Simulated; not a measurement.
**Run report: Al₂NH₆O₄, geometry relaxation**

Al₂NH₆O₄, multiplicity 2, computed with UKS PBE0-D4/def2-SVP.

The input holds or restrains some coordinates. Figures and captions count atoms from 1; the log counts them from 0 in places.

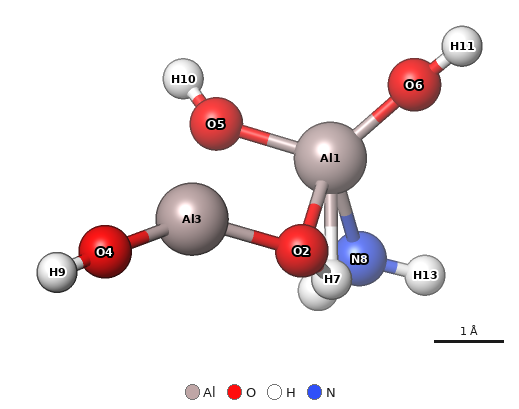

*The starting structure (ball-and-stick view, seen at a tilt; atoms are numbered from 1 in the order of the input). Sticks mark near contacts.*

**The input**
```yaml
crystal:
  periodic: [false, false, false]
  atoms:
    - {symbol: Al, position_ang: [-0.305200, 0.897900, 0.095100]}
    - {symbol: O, position_ang: [0.159300, -0.652200, 0.936900]}
    - {symbol: Al, position_ang: [-0.509300, -1.817000, -0.149700]}
    - {symbol: O, position_ang: [-0.671600, -3.451500, -0.369300]}
    - {symbol: O, position_ang: [-0.663800, 0.078300, -1.398700]}
    - {symbol: O, position_ang: [-1.286700, 2.054300, 0.720600]}
    - {symbol: H, position_ang: [1.100300, 0.103700, 0.815100]}
    - {symbol: N, position_ang: [1.562100, 1.264500, 0.287900]}
    - {symbol: H, position_ang: [-0.747300, -4.392300, -0.459400]}
    - {symbol: H, position_ang: [-0.939500, 0.330100, -2.278100]}
    - {symbol: H, position_ang: [-1.911700, 2.573200, 1.199600]}
    - {symbol: H, position_ang: [2.313600, 1.071400, -0.361300]}
    - {symbol: H, position_ang: [1.899800, 1.939600, 0.961300]}
basis:
  gaussian: {orbitals: def2-SVP}
magnetization: {spin_polarized: true, initial_magnetization: 1}
hamiltonian: {xc: pbe0, dispersion: d4}
relax: {f_tol: 0.04, max_steps: 150, escape_saddle: false, constraints: [{distance: [0, 7]}, {distance: [1, 6]}, {distance: [0, 1]}, {distance: [6, 7]}]}
```

Launch command:
```bash
dft run in.yaml --threads 4 --pin off --events-out ev --progress --plain --max-ram 41984MiB --backend cpu
```

**What the program printed**
```
Functional definition: PBE0
  name "PBE0"
  cite "Adamo & Barone, J. Chem. Phys. 110, 6158 (1999) doi:10.1063/1.478522"
  cite "Perdew, Burke & Ernzerhof, Phys. Rev. Lett. 77, 3865 (1996) doi:10.1103/PhysRevLett.77.3865"
  parent pbe
  parameter a = 0.25
  parameter kappa = 0.804
  parameter beta = 0.06672455060314922
  exchange = (1 - a)*pbe_x(kappa = kappa, mu = beta*pi^2/3) + a*exact_x
  correlation = pbe_c(beta = beta)
1370 factors; integrals over basis functions are off by at most 3.3e-4 eV
mean field evaluation 1: about -22927.5209 eV, gradient 7.4e1 eV
mean field evaluation 2: about -22900.2353 eV, gradient 1.1e2 eV
mean field evaluation 4: about -22946.9983 eV, gradient 5.5e0 eV
mean field evaluation 8: about -22947.1394 eV, gradient 1.2e-1 eV
mean field evaluation 16: about -22947.1395 eV, gradient 2.3e-4 eV
mean field -22947.13947982 eV, -843.2918217536 hartree, gradient 3.3e-5 eV, S^2 0.752810; 0 other end points of the search recorded, 0 dependent functions left out
the calculation of the forces begins
reference -22947.13952136 eV, -843.2918232803 hartree; 36, 35 occupied and 100, 101 virtual orbitals, 1370 factors
relax step   1: F+E_penalty+E_count = -22947.39559852 eV  Δ(F+E_penalty+E_count) = +0.000e0 eV  max|allowed force component| = 1.351e0 eV/Å  Δτ_max = 0.0000 Å  (31 SCF iters, accepted)
  distance Al 0 - N 7 held at 1.912688 Å   reaction = +2.8975e-1 eV/Å
  distance O 1 - H 6 held at 1.213137 Å   reaction = +2.9803e-1 eV/Å
  distance Al 0 - O 1 held at 1.824061 Å   reaction = -3.5974e-1 eV/Å
  distance H 6 - N 7 held at 1.355970 Å   reaction = +6.1691e-1 eV/Å
these checks for a lower state are left out or cut short: starts, cluster_reference, orbital_swaps, neighbouring_geometries, increment
1370 factors; integrals over basis functions are off by at most 3.5e-4 eV
mean field -22947.55478901 eV, -843.3070840847 hartree, gradient 7.4e-5 eV, S^2 0.751789; 0 other end points of the search recorded, 0 dependent functions left out
[... from here on the field's lines of each further geometry are left out, up to the last ...]
relax step   2: F+E_penalty+E_count = -22947.80959375 eV  Δ(F+E_penalty+E_count) = -4.140e-1 eV  max|allowed force component| = 1.385e0 eV/Å  Δτ_max = 0.1912 Å  (33 SCF iters, accepted)
relax step   3: F+E_penalty+E_count = -22948.02231820 eV  Δ(F+E_penalty+E_count) = -2.127e-1 eV  max|allowed force component| = 1.278e0 eV/Å  Δτ_max = 0.1949 Å  (32 SCF iters, accepted)
relax step   4: F+E_penalty+E_count = -22948.18809072 eV  Δ(F+E_penalty+E_count) = -1.658e-1 eV  max|allowed force component| = 1.101e0 eV/Å  Δτ_max = 0.1946 Å  (32 SCF iters, accepted)
relax step   5: F+E_penalty+E_count = -22948.37225910 eV  Δ(F+E_penalty+E_count) = -1.842e-1 eV  max|allowed force component| = 6.757e-1 eV/Å  Δτ_max = 0.2000 Å  (31 SCF iters, accepted)
relax step   6: F+E_penalty+E_count = -22948.48547069 eV  Δ(F+E_penalty+E_count) = -1.132e-1 eV  max|allowed force component| = 3.689e-1 eV/Å  Δτ_max = 0.1943 Å  (31 SCF iters, accepted)
relax step   7: F+E_penalty+E_count = -22948.55725594 eV  Δ(F+E_penalty+E_count) = -7.179e-2 eV  max|allowed force component| = 2.861e-1 eV/Å  Δτ_max = 0.1959 Å  (31 SCF iters, accepted)
relax step   8: F+E_penalty+E_count = -22948.61172143 eV  Δ(F+E_penalty+E_count) = -5.447e-2 eV  max|allowed force component| = 2.645e-1 eV/Å  Δτ_max = 0.1995 Å  (31 SCF iters, accepted)
relax step   9: F+E_penalty+E_count = -22948.65966893 eV  Δ(F+E_penalty+E_count) = -4.795e-2 eV  max|allowed force component| = 2.803e-1 eV/Å  Δτ_max = 0.1949 Å  (31 SCF iters, accepted)
relax step  10: F+E_penalty+E_count = -22948.69932451 eV  Δ(F+E_penalty+E_count) = -3.966e-2 eV  max|allowed force component| = 6.409e-1 eV/Å  Δτ_max = 0.1903 Å  (32 SCF iters, accepted)
relax step  11: F+E_penalty+E_count = -22948.76437477 eV  Δ(F+E_penalty+E_count) = -6.505e-2 eV  max|allowed force component| = 5.630e-1 eV/Å  Δτ_max = 0.1999 Å  (32 SCF iters, accepted)
relax step  12: F+E_penalty+E_count = -22948.79003611 eV  Δ(F+E_penalty+E_count) = -2.566e-2 eV  max|allowed force component| = 1.573e0 eV/Å  Δτ_max = 0.1960 Å  (32 SCF iters, accepted)
relax step  13: F+E_penalty+E_count = -22948.83374444 eV  Δ(F+E_penalty+E_count) = -4.371e-2 eV  max|allowed force component| = 3.275e-1 eV/Å  Δτ_max = 0.0556 Å  (31 SCF iters, accepted)
relax step  14: F+E_penalty+E_count = -22948.82574940 eV  Δ(F+E_penalty+E_count) = +7.995e-3 eV  max|allowed force component| = 2.599e-1 eV/Å  Δτ_max = 0.1772 Å  (32 SCF iters, rejected (line search))
relax step  15: F+E_penalty+E_count = -22948.85165275 eV  Δ(F+E_penalty+E_count) = -1.791e-2 eV  max|allowed force component| = 2.330e-1 eV/Å  Δτ_max = 0.0865 Å  (31 SCF iters, accepted)
relax step  16: F+E_penalty+E_count = -22948.84701583 eV  Δ(F+E_penalty+E_count) = +4.637e-3 eV  max|allowed force component| = 2.293e-1 eV/Å  Δτ_max = 0.1000 Å  (31 SCF iters, rejected (line search))
relax step  17: F+E_penalty+E_count = -22948.85617149 eV  Δ(F+E_penalty+E_count) = -4.519e-3 eV  max|allowed force component| = 8.024e-2 eV/Å  Δτ_max = 0.0500 Å  (32 SCF iters, accepted)
relax step  18: F+E_penalty+E_count = -22948.85606770 eV  Δ(F+E_penalty+E_count) = +1.038e-4 eV  max|allowed force component| = 6.817e-2 eV/Å  Δτ_max = 0.0500 Å  (31 SCF iters, rejected (line search))
the calculation of the forces begins
reference -22948.58356533 eV, -843.3448909172 hartree; 36, 35 occupied and 100, 101 virtual orbitals, 1370 factors
relax step  19: F+E_penalty+E_count = -22948.85743275 eV  Δ(F+E_penalty+E_count) = -1.261e-3 eV  max|allowed force component| = 1.421e-2 eV/Å  Δτ_max = 0.0250 Å  (32 SCF iters, accepted)
  distance Al 0 - N 7 held at 1.912688 Å   reaction = +3.1936e-1 eV/Å
  distance O 1 - H 6 held at 1.213137 Å   reaction = +3.4310e-2 eV/Å
  distance Al 0 - O 1 held at 1.824061 Å   reaction = +1.4811e-1 eV/Å
  distance H 6 - N 7 held at 1.355970 Å   reaction = -1.9900e-1 eV/Å
1370 factors; integrals over basis functions are off by at most 2.9e-4 eV
mean field evaluation 160: about -22948.5835 eV, gradient 1.2e-3 eV
```

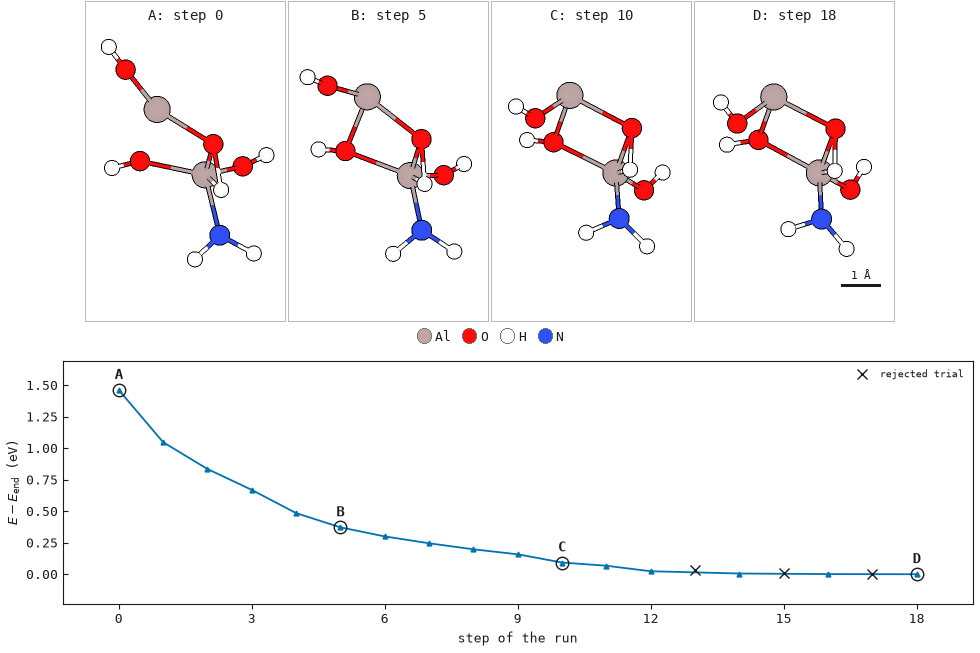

*Frames of the restrained relaxation (ball-and-stick view, seen at a tilt) above the curves, on which the letters mark them (the first geometry is step 0 here and step 1 in the log).*

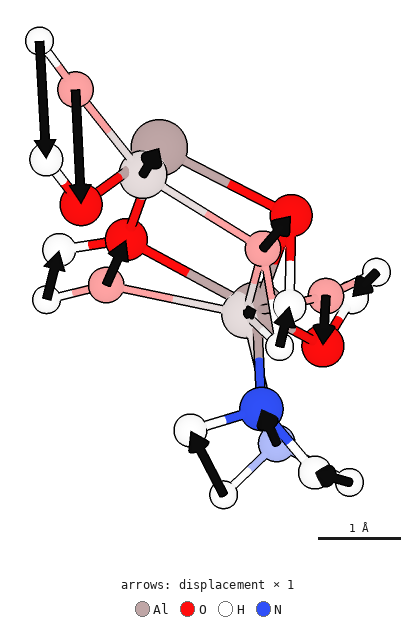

*Start (faint) and end (solid) with the displacements as black arrows, at true length (ball-and-stick view, seen at a tilt). The two geometries are laid on each other by the best rigid fit.*

H9 moves most after the best rigid fit: 1.45 Å. By element the largest moves are H 1.45 Å, O 1.41 Å, N 0.60 Å, Al 0.52 Å. Distances before and after: Al3–O5 2.275 → 1.944 Å, Al1–H7 1.768 → 1.894 Å, O2–Al3 1.728 → 1.816 Å, Al3–O4 1.657 → 1.733 Å. Among the angles that change: Al3–O4–H9 177.6° → 121.1°, Al1–O6–H11 167.9° → 126.6°, O2–Al3–O4 141.8° → 110.7°. After 18 geometry steps the energy has fallen by 1.462 eV. Largest force component: 1.4 eV/Å at the start, 0.014 eV/Å at the end. The line search rejected the trial steps at points 13, 15, 17 (counted from 0) and went back. (Atoms are counted from 1 in the order of the input.)

```
mean field -22948.58352701 eV, -843.3448895092 hartree, gradient 9.8e-6 eV, S^2 0.750975; 1 other end points of the search recorded, 0 dependent functions left out
the calculation of the forces begins
reference -22948.58356533 eV, -843.3448909172 hartree; 36, 35 occupied and 100, 101 virtual orbitals, 1370 factors
Total energy: -22948.85747106 eV, -843.3549567672 hartree
Atom 0 at    -0.391161     0.976525     0.210394 Å, force     0.320777    -0.158348     0.102669 eV/Å
Atom 1 at    -0.356572    -0.503575     1.275901 Å, force     0.034876     0.136367    -0.099950 eV/Å
Atom 2 at    -0.972958    -1.691736     0.049037 Å, force    -0.002281    -0.013249     0.001831 eV/Å
Atom 3 at     0.342387    -2.538227    -0.696398 Å, force    -0.004352     0.003806    -0.000633 eV/Å
Atom 4 at    -1.157440    -0.090459    -1.037188 Å, force    -0.014207     0.004387    -0.011240 eV/Å
Atom 5 at    -0.964487     2.553460     0.464731 Å, force     0.010532    -0.010978     0.000800 eV/Å
Atom 6 at     0.803605    -0.208760     1.078989 Å, force    -0.125372    -0.139559     0.118459 eV/Å
Atom 7 at     1.494245     0.671341     0.312768 Å, force    -0.211721     0.185014    -0.127496 eV/Å
Atom 8 at     0.341631    -3.494544    -0.763483 Å, force    -0.000407    -0.001992    -0.001871 eV/Å
Atom 9 at    -1.414322     0.014328    -1.956232 Å, force     0.010396    -0.007493     0.011725 eV/Å
Atom 10 at    -1.830285     2.800613     0.788798 Å, force    -0.012471     0.007366     0.001250 eV/Å
Atom 11 at     1.960037     0.168824    -0.441373 Å, force    -0.000728    -0.001124     0.003009 eV/Å
Atom 12 at     2.145321     1.342211     0.714057 Å, force    -0.005042    -0.004198     0.001449 eV/Å
Dipole moment:     0.017881     0.261929    -0.427167 e Å
```

**Trajectory as extended XYZ (Å, eV, eV/Å), 8 of the 19 frames kept, from step=1 to step=19**
```
13
Properties=species:S:1:pos:R:3:forces:R:3 step=1 energy=-22947.39560
Al   -0.3052    0.8979    0.0951    0.0962   0.5443  -0.6281
O     0.1593   -0.6522    0.9369    0.5511   0.6702   0.5845
Al   -0.5093   -1.8170   -0.1497   -1.3505   0.0152  -0.9054
O    -0.6716   -3.4515   -0.3693    0.3726  -0.4651   0.0626
O    -0.6638    0.0783   -1.3987    0.3371  -0.4292   0.0554
O    -1.2867    2.0543    0.7206   -0.4073   0.6854   0.2763
H     1.1003    0.1037    0.8151    1.3120  -0.2320   0.3041
N     1.5621    1.2645    0.2879   -0.5975  -0.7228   0.4237
H    -0.7473   -4.3923   -0.4594    0.0700  -0.2669   0.0127
H    -0.9395    0.3301   -2.2781   -0.1809   0.0416  -0.1684
H    -1.9117    2.5732    1.1996   -0.1434   0.0155   0.0990
H     2.3136    1.0714   -0.3613   -0.0318  -0.0640  -0.3164
H     1.8998    1.9396    0.9613   -0.0276   0.2076   0.2000
13
Properties=species:S:1:pos:R:3:forces:R:3 step=4 energy=-22948.18809
Al   -0.2878    0.9378    0.0844    0.3332   0.1990   0.3781
O     0.0885   -0.6249    0.9469   -0.2764  -0.3106  -0.0057
Al   -0.9708   -1.7323    0.0020    0.2368  -0.4018  -0.2594
O    -0.5671   -3.3447   -0.4105    0.2462   0.0094  -0.0968
O    -0.6869    0.0091   -1.3632   -0.1103  -0.5504  -0.1682
O    -1.2476    2.1665    0.6769    0.0500   0.2151  -0.1425
H     1.1514   -0.0515    0.8320   -0.0152   0.0342   0.0249
N     1.5970    1.1330    0.3451    0.0628  -0.1278  -0.1835
H    -0.3374   -4.2693   -0.5887   -0.2168   1.1015   0.2078
H    -1.0569    0.2212   -2.2255   -0.0872  -0.0083   0.1969
H    -1.9048    2.6907    1.1126   -0.0314  -0.1123  -0.0189
H     2.2698    1.0407   -0.4184   -0.1440   0.0422   0.1338
H     1.9526    1.8237    1.0065   -0.0477  -0.0901  -0.0665
13
Properties=species:S:1:pos:R:3:forces:R:3 step=6 energy=-22948.48547
Al   -0.2878    0.9307    0.1391    0.2264  -0.0007   0.3400
O    -0.0014   -0.6111    1.0708   -0.0328   0.2127  -0.0704
Al   -1.0156   -1.6589    0.0028    0.0145  -0.3689   0.0265
O    -0.4193   -3.1432   -0.5356    0.1770   0.0761  -0.1511
O    -0.7833   -0.1347   -1.2398   -0.0508   0.0575  -0.1591
O    -1.1969    2.2636    0.5738    0.1706   0.1231  -0.1984
H     1.0922   -0.1090    0.9172   -0.1958  -0.2378   0.1127
N     1.6097    1.0156    0.3640   -0.1296   0.1406  -0.2276
H    -0.1055   -4.0147   -0.7558   -0.1046   0.2521   0.1052
H    -1.2689    0.0447   -2.0537    0.0175  -0.0350   0.1969
H    -1.8775    2.8069    0.9484   -0.0359  -0.1303   0.0005
H     2.2607    0.8752   -0.4075   -0.0487  -0.0155   0.0459
H     1.9935    1.7352    0.9765   -0.0079  -0.0740  -0.0213
13
Properties=species:S:1:pos:R:3:forces:R:3 step=9 energy=-22948.65967
Al   -0.3530    0.9484    0.2102    0.2235  -0.2923   0.0169
O    -0.2318   -0.5659    1.2199    0.1394   0.2525  -0.0134
Al   -1.0377   -1.7021    0.0585   -0.0676   0.0279  -0.0306
O    -0.0312   -2.8710   -0.6206    0.2803   0.0234  -0.1325
O    -0.9738   -0.1246   -1.1087   -0.1332  -0.0306  -0.0324
O    -1.0770    2.4422    0.4213    0.1007   0.2146  -0.0183
H     0.9100   -0.2144    1.0088   -0.1834  -0.2652   0.1068
N     1.5476    0.7833    0.3479    0.1379   0.3650  -0.1061
H     0.3680   -3.6938   -0.8744   -0.1581  -0.0064   0.1021
H    -1.5310    0.0581   -1.8701    0.0508  -0.0011   0.0087
H    -1.7949    2.9651    0.7589   -0.0569  -0.1107   0.0523
H     2.1260    0.5116   -0.4518   -0.1927   0.0028   0.1870
H     2.0788    1.4631    0.9002   -0.1406  -0.1798  -0.1406
13
Properties=species:S:1:pos:R:3:forces:R:3 step=11 energy=-22948.76437
Al   -0.3865    0.9645    0.2050    0.1732   0.0037   0.0953
O    -0.3611   -0.5192    1.2657   -0.0325   0.0130  -0.2928
Al   -1.0294   -1.6941    0.0303    0.5630  -0.3650  -0.1224
O     0.2771   -2.6359   -0.6286   -0.1802   0.3703   0.1175
O    -1.0953   -0.1022   -1.0829   -0.0763   0.0110   0.0792
O    -0.9865    2.5449    0.3821   -0.0649  -0.0516   0.0951
H     0.8035   -0.2589    1.0474   -0.1792  -0.0932   0.1478
N     1.4975    0.6585    0.3295    0.4343   0.3524  -0.3220
H     0.5229   -3.5421   -0.8129   -0.3013   0.1299   0.1343
H    -1.6116    0.0714   -1.8734    0.0631  -0.0051  -0.0231
H    -1.7639    2.9334    0.7895    0.2022  -0.2143  -0.1007
H     2.0179    0.2541   -0.4634   -0.3112   0.1702   0.4212
H     2.1154    1.3257    0.8114   -0.2902  -0.3214  -0.2295
13
Properties=species:S:1:pos:R:3:forces:R:3 step=14 energy=-22948.82575 accepted=F
Al   -0.3847    0.9898    0.1927    0.1645  -0.1431   0.4045
O    -0.3756   -0.4936    1.2543    0.2361   0.1694  -0.0897
Al   -0.9561   -1.6788    0.0102   -0.2317  -0.1815   0.2291
O     0.3707   -2.5581   -0.6596    0.1069   0.0378  -0.0846
O    -1.1536   -0.0934   -1.0499    0.1610   0.2599  -0.2308
O    -1.0014    2.5481    0.4451    0.0357   0.0576  -0.0253
H     0.7908   -0.2032    1.0903   -0.2343  -0.1864   0.1847
N     1.4968    0.6795    0.3412   -0.1835   0.1843  -0.4473
H     0.3305   -3.5126   -0.7320    0.0111  -0.0409  -0.0205
H    -1.3885    0.0350   -1.9722   -0.0317  -0.0593  -0.0055
H    -1.8311    2.7888    0.8564   -0.0114  -0.0159  -0.0221
H     1.8861    0.1863   -0.4604    0.1217  -0.1669   0.0036
H     2.2160    1.3121    0.6839   -0.1444   0.0852   0.1037
13
Properties=species:S:1:pos:R:3:forces:R:3 step=16 energy=-22948.84702 accepted=F
Al   -0.3777    0.9824    0.1963    0.2548  -0.0457   0.2234
O    -0.3444   -0.4964    1.2637   -0.0686   0.2013   0.1048
Al   -0.9886   -1.6802    0.0533    0.1259   0.0714  -0.0179
O     0.3357   -2.5245   -0.6788   -0.0321  -0.0857  -0.0284
O    -1.1465   -0.0767   -1.0458   -0.0749  -0.1281  -0.0688
O    -0.9901    2.5481    0.4691    0.0887  -0.1075  -0.0185
H     0.8185   -0.1895    1.1052   -0.2077  -0.2291  -0.1106
N     1.5055    0.6672    0.3098   -0.1895   0.3240  -0.0263
H     0.3139   -3.4792   -0.7657    0.0225  -0.0049  -0.0162
H    -1.3884    0.0042   -1.9707    0.0002   0.0348  -0.0016
H    -1.8605    2.7604    0.8087    0.0379  -0.0149  -0.0190
H     1.9561    0.1475   -0.4414    0.0239  -0.0331   0.0157
H     2.1665    1.3367    0.6962    0.0189   0.0175  -0.0365
13
Properties=species:S:1:pos:R:3:forces:R:3 step=19 energy=-22948.85743
Al   -0.3912    0.9765    0.2104    0.3208  -0.1583   0.1027
O    -0.3566   -0.5036    1.2759    0.0349   0.1364  -0.0999
Al   -0.9730   -1.6917    0.0490   -0.0023  -0.0132   0.0018
O     0.3424   -2.5382   -0.6964   -0.0044   0.0038  -0.0006
O    -1.1574   -0.0905   -1.0372   -0.0142   0.0044  -0.0112
O    -0.9645    2.5535    0.4647    0.0105  -0.0110   0.0008
H     0.8036   -0.2088    1.0790   -0.1254  -0.1396   0.1185
N     1.4942    0.6713    0.3128   -0.2117   0.1850  -0.1275
H     0.3416   -3.4945   -0.7635   -0.0004  -0.0020  -0.0019
H    -1.4143    0.0143   -1.9562    0.0104  -0.0075   0.0117
H    -1.8303    2.8006    0.7888   -0.0125   0.0074   0.0013
H     1.9600    0.1688   -0.4414   -0.0007  -0.0011   0.0030
H     2.1453    1.3422    0.7141   -0.0050  -0.0042   0.0014
```

**Results in brief**

- outcome: converged under the restraints of the input
- total energy: −22948.8575 eV
- mean-field energy: −22948.5836 eV
- dispersion energy: −0.2739 eV
- ⟨S²⟩: 0.751
- SCF solution under orbital rotations: stable
- largest force (length of the vector) at the end, held atoms and coordinates included: 0.372 eV/Å
- dipole moment: 2.41 D
- hardware: 4 CPU threads, shared host
- wall time: 70 s (CPU time 3.8 min)
- peak memory: 0.54 GiB

Hardware used: 4 threads of AMD EPYC 7R13. The machine was shared, and the program was a development build.
